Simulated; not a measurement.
# Co3O4 (Fd-3m): phonons up a ladder of methods, part 3 of 4

Wanted: the same phonon run on Co3O4 (Fd-3m) at several levels of theory.

DFT PBEsol+U, scalar-relativistic, plane waves, PAW; PAW set soft_1 (the session's first sound run).

So far. Step 7 (The orders compared): The start carried on is the ferromagnetic one. Step 9 (Tight relaxation): The largest force component left is 0.0050 meV/Å and the pressure is 0.000 GPa, within the tolerances set. The cell now holds 9.30 Å³/atom.

The database entry behind the starting cell differs from later determinations by our own check (0.1 to 0.3 % short, probably kX units), so it need not match the best structure at ambient conditions.

In doubt: warnings of the run leave room for a lower electronic state (step 11), so energies may not be the lowest and differences between runs may mislead.

### Step 10. Phonons at this level, U eff Co: 3.32 eV, level PBEsol+U, PAW; PAW set soft 1

Phonons at the base level, against which the other rungs are read.

File input.yaml:

```yaml
crystal:
  lattice:
    - [0.0, 4.0232847703, 4.0232847703]
    - [4.0232847703, 0.0, 4.0232847703]
    - [4.0232847703, 4.0232847703, 0.0]
  atoms:
    - { symbol: Co, position: [0.625, 0.625, 0.625] }
    - { symbol: Co, position: [0.125, 0.625, 0.625] }
    - { symbol: Co, position: [0.625, 0.625, 0.125] }
    - { symbol: Co, position: [0.625, 0.125, 0.625] }
    - { symbol: Co, position: [0.0, 0.0, 0.0], spin: 2.6 }
    - { symbol: Co, position: [0.25, 0.25, 0.25], spin: 2.6 }
    - { symbol: O, position: [0.3889865967, 0.3889865967, 0.3889865967] }
    - { symbol: O, position: [0.41695979, 0.8610134033, 0.8610134033] }
    - { symbol: O, position: [0.3889865967, 0.3889865967, 0.83304021] }
    - { symbol: O, position: [0.8610134033, 0.41695979, 0.8610134033] }
    - { symbol: O, position: [0.83304021, 0.3889865967, 0.3889865967] }
    - { symbol: O, position: [0.8610134033, 0.8610134033, 0.8610134033] }
    - { symbol: O, position: [0.3889865967, 0.83304021, 0.3889865967] }
    - { symbol: O, position: [0.8610134033, 0.8610134033, 0.41695979] }
kpoints:
  mp_grid: { grid: [8, 8, 8] }
hamiltonian:
  xc: pbesol
  hubbard:
    sites: [{ species: Co, l: d, u_eff: 3.32 }]
    projectors: ortho-atomic
  pseudopotentials: { kind: paw, paw: { folder: soft_1 }, xc_functional: pbe }
scf:
  occupations: { method: gaussian, width: 0.02 }
  convergence: { dr2_threshold: 1.0e-10 }
output:
  eigenvalues: true
  populations: true
magnetization:
  spin_polarized: true
phonons:
  method: dfpt
  dielectric: true
  rigid_motions: translations
```

Command:

```
$ dft run input.yaml --threads 16 --pin off --max-ram 61440MiB --backend cuda --events-out ev --progress --plain --runs-dir out --max-vram 78GiB
```

Numbers of over 12 decimals in the logs are rounded to 6 here.

The program printed:

```text
[...]
Crystal: 14 atoms, lattice volume = 130.248 Å³
Basis set: ecut = 420 eV, 2637 PW (Γ), exchange–correlation on 80×80×80 points (8 copies of the dense FFT grid, shifted against one another)
Bands: 94, of which v1, the nominal top of the filled ones, is band 75 counted from 1 (74 counted from 0)
Symmetry: 48 space group operations
[...]
k-points: 29 of 512
[...]
Starting moments: Σ|m| = 5.2 μB on 2 of 14 sites
[...]
SCF 1 converged in 21 iterations: F = -35030.026495 eV  dr2 = 5.17e-11
[...]
Symmetry: 8 space group operations
k-points: 78 of 512
[...]
Starting moments: Σ|m| = 5.2 μB on 2 of 14 sites; this step starts from the density that it was given
[...]
Stability of the state it starts from, as read at its close in the collinear treatment: not read negative (Ritz values of 1 − χ₀K, real part plus size of imaginary part, from 0.23 to 0.35, by its mixing steps under the symmetry group of the SCF that read it); its run was given moments
[...]
iter 1 solved again at ethr=1.01e-7 eV; its pass at ethr=3.10e-3 eV (dr2=1.51e-4 eV) is discarded
SCF iter   1: F=—  HF=-35030.025661 eV  |F-HF|=—  |Δ(HF+E_count)|=         —  Δρ=1.30e-6 (↑8.07e-7 ↓1.30e-6)  dr2=4.02e-9  dr2_m=1.38e-10  M=6.000 μB ∫|m|=6.042 μB  β_m=0.30  ethr=1.01e-7  ⟨swp⟩=3.4  Hψ=173854  notcnv=0
eigensolver tolerance schedule: the retry pair's looser diagonalisation over-reported the residual by 37595.59 of it (diagonalisation noise at an unbounded share of the residual, at the tolerance the schedule requests for it); recorded, not acted on — ethr = c·dr2/N_el stays at c = 1.0e-1
[...]
SCF iter   2: F=—  HF=-35030.026495 eV  |F-HF|=—  |Δ(HF+E_count)|=   8.35e-4  Δρ=8.27e-7 (↑7.74e-7 ↓8.27e-7)  dr2=2.38e-9  dr2_m=9.55e-12  M=6.000 μB ∫|m|=6.042 μB  β_m=0.24  ethr=2.68e-12  ⟨swp⟩=3.9  Hψ=74939  notcnv=0
[...]
SCF iter   5: F=-35030.026495 eV  HF=-35030.026495 eV  |F-HF|=0.00e0  |Δ(HF+E_count)|=  1.46e-11  Δρ=4.84e-8 (↑4.84e-8 ↓4.59e-8)  dr2=6.88e-12  dr2_m=2.01e-13  M=6.000 μB ∫|m|=6.042 μB  ethr=1.00e-12  ⟨swp⟩=5.4  Hψ=115764  notcnv=0
SCF 2 converged in 5 iterations: F = -35030.026495 eV  dr2 = 6.88e-12
[...]
SCF 1 converged in 11 iterations: F = -35029.074500 eV  dr2 = 8.21e-11
[...]
SCF converged after 5 iterations
[...]
site 7:
        -1.76354   -0.03518   -0.03518
        -0.03518   -1.76354    0.03518
        -0.03518    0.03518   -1.76354
    site 8:
        -1.76354    0.03518   -0.03518
         0.03518   -1.76354   -0.03518
        -0.03518   -0.03518   -1.76354
    site 9:
        -1.76354   -0.03518    0.03518
        -0.03518   -1.76354   -0.03518
         0.03518   -0.03518   -1.76354
    site 10:
        -1.76354   -0.03518   -0.03518
        -0.03518   -1.76354    0.03518
        -0.03518    0.03518   -1.76354
    site 11:
        -1.76354    0.03518    0.03518
         0.03518   -1.76354    0.03518
         0.03518    0.03518   -1.76354
    site 12:
        -1.76354   -0.03518    0.03518
        -0.03518   -1.76354   -0.03518
         0.03518   -0.03518   -1.76354
    site 13:
        -1.76354    0.03518   -0.03518
         0.03518   -1.76354   -0.03518
        -0.03518   -0.03518   -1.76354
  Z* charge neutrality: 7.708e-3 e pre-enforcement
  solved inside a basis spanned on kpoints, on 8×8×8 k-points, taken by the longest dipole's decay: ε∞ is read to err by 2.2e-2, Z* by 8.8e-2 e (field_mesh: kpoints solves on kpoints); Z* is corrected for what the basis lacks
  optical modes at Γ without the LO–TO term, one row a degenerate level:
      ω (cm⁻¹)  modes    IR ((D/Å)²/amu)
        198.07      3             0.0000
        220.60      3             6.6307
        239.48      3             0.0000
        367.65      2             0.0000
        393.34      3             4.5215
        468.43      3             0.0000
        476.97      1             0.0000
        499.39      2             0.0000
        527.13      2             0.0000
        532.90      3             0.0000
        536.62      3             0.0000
        578.86      3           102.0493
        623.28      3             0.0000
        663.98      3            36.8499
        678.65      1             0.0000
        696.05      1             0.0000
  optical modes at Γ + LO–TO along q̂ = [1.0000, 0.0000, 0.0000]:
      ω (cm⁻¹)  modes    IR ((D/Å)²/amu)
        198.07      3             0.0000
        220.60      2             4.4204
        228.04      1             1.2343
[...]
optical modes at Γ + LO–TO along q̂ = [0.0000, 1.0000, 0.0000]:
      ω (cm⁻¹)  modes    IR ((D/Å)²/amu)
[...]
optical modes at Γ + LO–TO along q̂ = [0.0000, 0.0000, 1.0000]:
      ω (cm⁻¹)  modes    IR ((D/Å)²/amu)
[...]
476.97      1             0.0000
        499.39      2             0.0000
        527.13      2             0.0000
        532.90      3             0.0000
        536.62      3             0.0000
        578.86      2            68.0328
        619.55      1            13.5325
        623.28      3             0.0000
        663.98      2            24.5666
        678.65      1             0.0000
        696.05      1             0.0000
        698.29      1            34.5178
--- Löwdin populations: 14 sites ---
  site symbol       q [e]    m [muB]
     0     Co     15.8466     0.0611
     1     Co     15.8466     0.0611
     2     Co     15.8466     0.0611
     3     Co     15.8466     0.0611
     4     Co     15.7517     2.6052
     5     Co     15.7517     2.6052
     6      O      6.8063     0.0590
     7      O      6.8063     0.0590
     8      O      6.8063     0.0590
     9      O      6.8063     0.0590
    10      O      6.8063     0.0590
    11      O      6.8063     0.0590
    12      O      6.8063     0.0590
    13      O      6.8063     0.0590
  spilling = 0.004400 (of n_electrons = 150.000000)
```

Elapsed: 2.8 min, on 1 × NVIDIA GB200 with 16 threads of Arm Neoverse V2, shared host; peak memory 11 GiB.

The column dr2 measures how far the density is from self-consistency, as an energy; F and HF (Harris–Foulkes) agree once it is small.

Numbers from this step:

* sum-rule residual before enforcement: 2.49e-5 eV/Å²
* miss of the charge sum rule: 0.007708 e
* estimated error of the dielectric tensor: 0.02190
* estimated error of the Born charges: 0.08784 e
* point group: m-3m
* highest optical mode at the zone centre (no LO-TO term): 696.0 cm⁻¹
* lowest optical zone-centre mode: 198.1 cm⁻¹
* mean high-frequency dielectric constant: 8.111
* largest Born charge (third of the trace): 2.377 e
* mean static dielectric constant: 11.13
* top of the zone-centre spectrum with the field: 698.3 cm⁻¹

Without the LO-TO term. Patterns of degenerate modes are one choice out of their space. Modes at Γ, with each element's share of the kinetic energy; the lowest 24 and highest 6 of 42:

```
mode  frequency (cm⁻¹)  symmetry  Co %  O %
   1               0.0  acoustic    73   27
   2               0.0  acoustic    73   27
   3               0.0  acoustic    73   27
   4             198.1       T2g    92    8
   5             198.1       T2g    92    8
   6             198.1       T2g    92    8
   7             220.6       T1u    88   12
   8             220.6       T1u    88   12
   9             220.6       T1u    88   12
  10             239.5       T2u    76   24
  11             239.5       T2u    76   24
  12             239.5       T2u    76   24
  13             367.6        Eu    95    5
  14             367.6        Eu    95    5
  15             393.3       T1u    92    8
  16             393.3       T1u    92    8
  17             393.3       T1u    92    8
  18             468.4       T1g     0  100
  19             468.4       T1g     0  100
  20             468.4       T1g     0  100
  21             477.0       A2u   100    0
  22             499.4        Eg     0  100
  23             499.4        Eg     0  100
  24             527.1        Eu     5   95
  37             623.3       T2g     4   96
  38             664.0       T1u    15   85
  39             664.0       T1u    15   85
  40             664.0       T1u    15   85
  41             678.6       A2u     0  100
  42             696.0       A1g     0  100
```

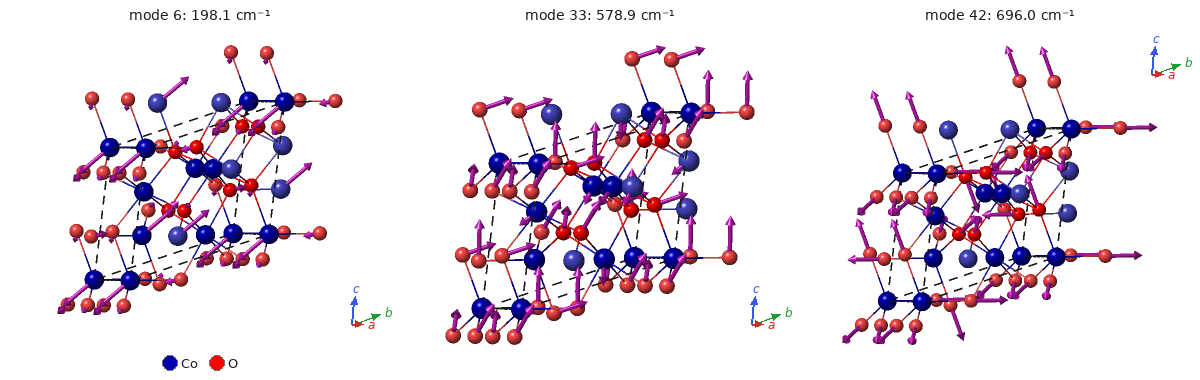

Displacement patterns of modes 6, 33 and 42 at Γ; arrows are exaggerated. Some periodic images of atoms are drawn too.

Optical modes at the zone centre, without and with the macroscopic field of the longitudinal modes; each column is sorted by frequency, so a row need not hold one and the same mode. Modes with and without the field, by row:

```csv
rank among optical modes,no field (cm⁻¹),"q along (1, 0, 0) (cm⁻¹)"
1,198.1,198.1
2,198.1,198.1
3,198.1,198.1
4,220.6,220.6
5,220.6,220.6
6,220.6,228
7,239.5,239.5
8,239.5,239.5
9,239.5,239.5
10,367.6,367.6
11,367.6,367.6
12,393.3,393.3
13,393.3,393.3
14,393.3,396
15,468.4,468.4
16,468.4,468.4
17,468.4,468.4
18,477,477
19,499.4,499.4
20,499.4,499.4
21,527.1,527.1
22,527.1,527.1
23,532.9,532.9
24,532.9,532.9
25,532.9,532.9
26,536.6,536.6
27,536.6,536.6
28,536.6,536.6
29,578.9,578.9
30,578.9,578.9
31,578.9,619.5
32,623.3,623.3
33,623.3,623.3
34,623.3,623.3
35,664,664
36,664,664
37,664,678.6
38,678.6,696
39,696,698.3
```

High-frequency dielectric tensor:

```
8.11 0.00 0.00
0.00 8.11 0.00
0.00 0.00 8.11
```

Born charge (rows field, columns displacement) (e), principal values of the symmetric part by kind of site:

| atom | atoms with these values | low | middle | high | mean |
| --- | --- | --- | --- | --- | --- |
| Co1 | 4 | 1.74 | 1.74 | 3.54 | 2.34 |
| Co5 | 2 | 2.38 | 2.38 | 2.38 | 2.38 |
| O7 | 8 | -1.80 | -1.80 | -1.69 | -1.76 |

In full for O7:

```
-1.76  0.04  0.04
 0.04 -1.76  0.04
 0.04  0.04 -1.76
```

Transverse modes. Lines of the infrared spectrum (strongest = 100):

```
position (cm⁻¹)  label  relative intensity
            198    T2g                 0.0
            221    T1u                 6.5
            240    T2u                 0.0
            368     Eu                 0.0
            393    T1u                 4.4
            468    T1g                 0.0
            477    A2u                 0.0
            499     Eg                 0.0
            527     Eu                 0.0
            533    T2g                 0.0
            537    T2u                 0.0
            579    T1u                 100
            623    T2g                 0.0
            664    T1u                  36
            679    A2u                 0.0
            696    A1g                 0.0
```

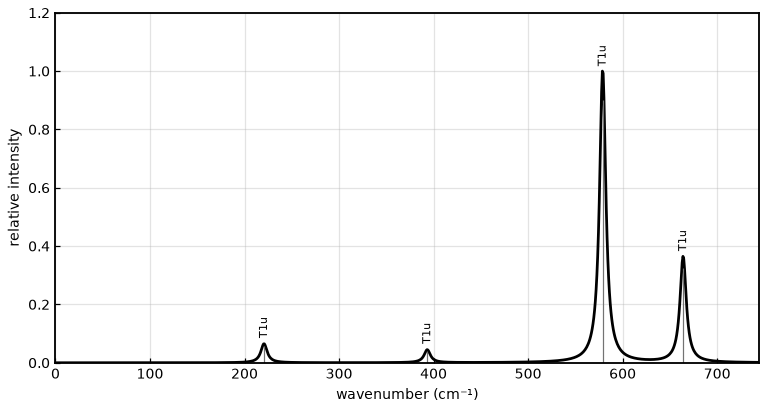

The infrared spectrum, broadened with Lorentzians of width 8 cm⁻¹; bars mark the lines.

Acoustic zeros apart, the lowest mode solved is real, 198 cm⁻¹.

### Step 11. Relaxation at the next level, level PBEsol, PAW; PAW set soft 1

The Hubbard U is taken away, to see what it did. The cell is relaxed at this level first, starting from the base cell; the level goes from PBEsol+U, PAW; PAW set soft_1 to PBEsol, PAW; PAW set soft_1.

This step: DFT PBEsol, scalar-relativistic, plane waves, PAW; PAW set soft_1.

Edit input.yaml of step 10 so:

```diff
@@ -24,5 +24,2 @@
   xc: pbesol
-  hubbard:
-    sites: [{ species: Co, l: d, u_eff: 3.32 }]
-    projectors: ortho-atomic
   pseudopotentials: { kind: paw, paw: { folder: soft_1 }, xc_functional: pbe }
@@ -30,4 +27,5 @@
   occupations: { method: gaussian, width: 0.02 }
-  convergence: { dr2_threshold: 1.0e-10 }
 output:
+  forces: true
+  stress: true
   eigenvalues: true
@@ -36,5 +34,6 @@
   spin_polarized: true
-phonons:
-  method: dfpt
-  dielectric: true
-  rigid_motions: translations
+relax:
+  adjacent_minimum: "off"
+  f_tol: 0.001
+  max_steps: 60
+  cell: { stress_tol: 0.01 }
```

The program printed:

```text
[...]
Crystal: 14 atoms, lattice volume = 130.248 Å³
Basis set: ecut = 420 eV, 2637 PW (Γ), exchange–correlation on 80×80×80 points (8 copies of the dense FFT grid, shifted against one another)
Bands: 94, of which v1, the nominal top of the filled ones, is band 75 counted from 1 (74 counted from 0)
Symmetry: 48 space group operations
[...]
k-points: 29 of 512
[...]
Starting moments: Σ|m| = 5.2 μB on 2 of 14 sites
[...]
--- Löwdin populations: 14 sites ---
  site symbol       q [e]    m [muB]
     0     Co     15.8934     0.1097
     1     Co     15.8934     0.1097
     2     Co     15.8934     0.1097
     3     Co     15.8934     0.1097
     4     Co     15.8449     2.2961
     5     Co     15.8449     2.2961
     6      O      6.7584     0.1119
     7      O      6.7584     0.1119
     8      O      6.7584     0.1119
     9      O      6.7584     0.1119
    10      O      6.7584     0.1119
    11      O      6.7584     0.1119
    12      O      6.7584     0.1119
    13      O      6.7584     0.1119
  spilling = 0.004460 (of n_electrons = 150.000000)
[key lines of the parts left out:]
SCF converged after 12 iterations
```

Wall time 16 s (1 × NVIDIA GB200 with 16 threads); peak memory 1.1 GiB; 58 s of CPU time.

Relaxation path:

```
step  energy less that of the first step (eV)  largest force component (eV/Å)  pressure (GPa)  volume (Å³)
   1                                   0.0000                          0.2119           -4.33       130.25
   2                                  -0.0542                          0.1400           -2.20       128.83
   3                                  -0.0833                          0.0017            0.21       127.22
   4                                  -0.0829                          0.0004            0.00       127.34
   5                                  -0.0734                          0.0005           -0.14       127.34
   6                                  -0.0737                          0.0000            0.00       127.27
   7                                  -0.0733                          0.0000            0.00       127.27
```

The log counts 2 steps on a newly chosen plane-wave basis, not all of them marked here; energy and pressure can jump at such steps.

The run keeps the 48 symmetry operations that it works with, so distortions that break them were not tested.

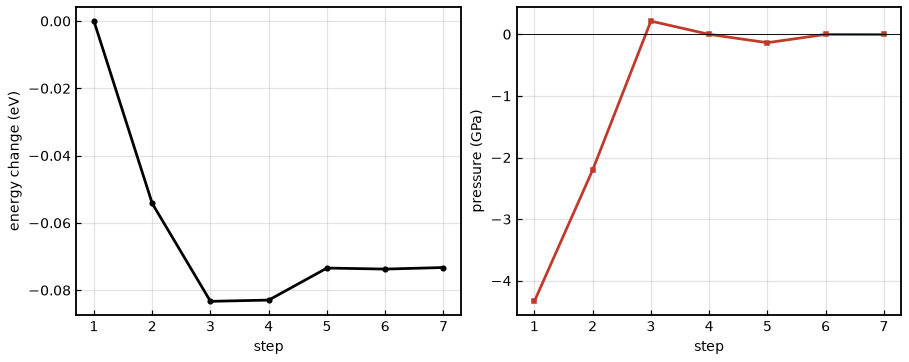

Energy and pressure along the relaxation.

```csv
"conventional cell, symmetrised",before,after,change
a (Å),8.047,7.985,-0.8 %
b (Å),8.047,7.985,-0.8 %
c (Å),8.047,7.985,-0.8 %
volume (Å³/atom),9.30,9.09,-2.3 %
```

The atoms that moved most (Å, as changes of fractional coordinates times the final cell):

```csv
atom,dx,dy,dz,length
O8,0.012,-0.012,-0.012,0.021
O10,-0.012,0.012,-0.012,0.021
O14,-0.012,-0.012,0.012,0.021
O7,-0.012,-0.012,-0.012,0.021
O9,0.012,0.012,-0.012,0.021
O11,-0.012,0.012,0.012,0.021
O13,0.012,-0.012,0.012,0.021
O12,0.012,0.012,0.012,0.021
```

Final coordinates:

```cif
data_structure
_symmetry_space_group_name_H-M 'P 1'
_symmetry_Int_Tables_number 1
_cell_length_a 5.6461
_cell_length_b 5.6461
_cell_length_c 5.6461
_cell_angle_alpha 60.000
_cell_angle_beta 60.000
_cell_angle_gamma 60.000
_cell_volume 127.27
loop_
_atom_site_label
_atom_site_type_symbol
_atom_site_fract_x
_atom_site_fract_y
_atom_site_fract_z
_atom_site_occupancy
Co1 Co 0.62500 0.62500 0.62500 1
Co2 Co 0.12500 0.62500 0.62500 1
Co3 Co 0.62500 0.62500 0.12500 1
Co4 Co 0.62500 0.12500 0.62500 1
Co5 Co 0.00000 0.00000 0.00000 1
Co6 Co 0.25000 0.25000 0.25000 1
O7 O 0.38747 0.38747 0.38747 1
O8 O 0.41240 0.86253 0.86253 1
O9 O 0.38747 0.38747 0.83760 1
O10 O 0.86253 0.41240 0.86253 1
O11 O 0.83760 0.38747 0.38747 1
O12 O 0.86253 0.86253 0.86253 1
O13 O 0.38747 0.83760 0.38747 1
O14 O 0.86253 0.86253 0.41240 1
```

Numbers from this step:

```
absolute magnetization : 6.044 μB
pressure               : -0.003030 GPa
volume per atom        : 9.091 Å³
gap on the k-mesh      : 0.1298 eV
gap by spin            : 0.8930, 0.1298 eV
direct gap on mesh     : 0.2480 eV
```

The volume is 9.09 Å³/atom, -2.3 % against the base level.

### Step 12. Phonons at this level, level PBEsol, PAW; PAW set soft 1

Phonons at this level's own cell.

File input.yaml:

```yaml
crystal:
  lattice:
    - [0.0, 3.9923707436, 3.9923707436]
    - [3.9923707436, 0.0, 3.9923707436]
    - [3.9923707436, 3.9923707436, 0.0]
  atoms:
    - { symbol: Co, position: [0.625, 0.625, 0.625], spin: 0.13 }
    - { symbol: Co, position: [0.125, 0.625, 0.625], spin: 0.13 }
    - { symbol: Co, position: [0.625, 0.625, 0.125], spin: 0.13 }
    - { symbol: Co, position: [0.625, 0.125, 0.625], spin: 0.13 }
    - { symbol: Co, position: [0.0, 0.0, 0.0], spin: 2.31 }
    - { symbol: Co, position: [0.25, 0.25, 0.25], spin: 2.31 }
    - { symbol: O, position: [0.3874656898, 0.3874656898, 0.3874656898] }
    - { symbol: O, position: [0.4123970693, 0.8625343102, 0.8625343102] }
    - { symbol: O, position: [0.3874656898, 0.3874656898, 0.8376029307] }
    - { symbol: O, position: [0.8625343102, 0.4123970693, 0.8625343102] }
    - { symbol: O, position: [0.8376029307, 0.3874656898, 0.3874656898] }
    - { symbol: O, position: [0.8625343102, 0.8625343102, 0.8625343102] }
    - { symbol: O, position: [0.3874656898, 0.8376029307, 0.3874656898] }
    - { symbol: O, position: [0.8625343102, 0.8625343102, 0.4123970693] }
kpoints:
  mp_grid: { grid: [8, 8, 8] }
hamiltonian:
  xc: pbesol
  pseudopotentials: { kind: paw, paw: { folder: soft_1 }, xc_functional: pbe }
scf:
  occupations: { method: gaussian, width: 0.02 }
output:
  eigenvalues: true
  populations: true
magnetization:
  spin_polarized: true
phonons:
  method: dfpt
```

The program printed:

```text
[...]
Crystal: 14 atoms, lattice volume = 127.269 Å³
Basis set: ecut = 420 eV, 2445 PW (Γ), exchange–correlation on 80×80×80 points (8 copies of the dense FFT grid, shifted against one another)
Bands: 94, of which v1, the nominal top of the filled ones, is band 75 counted from 1 (74 counted from 0)
Symmetry: 48 space group operations
[...]
k-points: 29 of 512
[...]
Starting moments: Σ|m| = 5.14 μB on 6 of 14 sites
[...]
--- Löwdin populations: 14 sites ---
  site symbol       q [e]    m [muB]
     0     Co     15.8934     0.1097
     1     Co     15.8934     0.1097
     2     Co     15.8934     0.1097
     3     Co     15.8934     0.1097
     4     Co     15.8449     2.2961
     5     Co     15.8449     2.2961
     6      O      6.7584     0.1119
     7      O      6.7584     0.1119
     8      O      6.7584     0.1119
     9      O      6.7584     0.1119
    10      O      6.7584     0.1119
    11      O      6.7584     0.1119
    12      O      6.7584     0.1119
    13      O      6.7584     0.1119
  spilling = 0.004460 (of n_electrons = 150.000000)
[key lines of the parts left out:]
SCF converged after 9 iterations
```

The job ended after 16 s (1 × NVIDIA GB200 with 16 threads; peak memory 4.5 GiB; 91 s of CPU time).

The highest optical mode at the zone centre (no LO-TO term) is 639.4 cm⁻¹, -56.6 cm⁻¹ against the base run, at a volume -2.3 % from the base. Acoustic zeros apart, the lowest mode solved is real, 185 cm⁻¹.

(Continued in part 4 of 4.)

[Logs are printed without paths, hosts, clocks, repeated set-up lines and the standing remarks that a program may print on its own settings, such as how far it seeks lower states.]

[Hosts, paths, dates, database ids (printed as entryN), source tags and the programs' standing remarks are cut or masked in the printed files.]
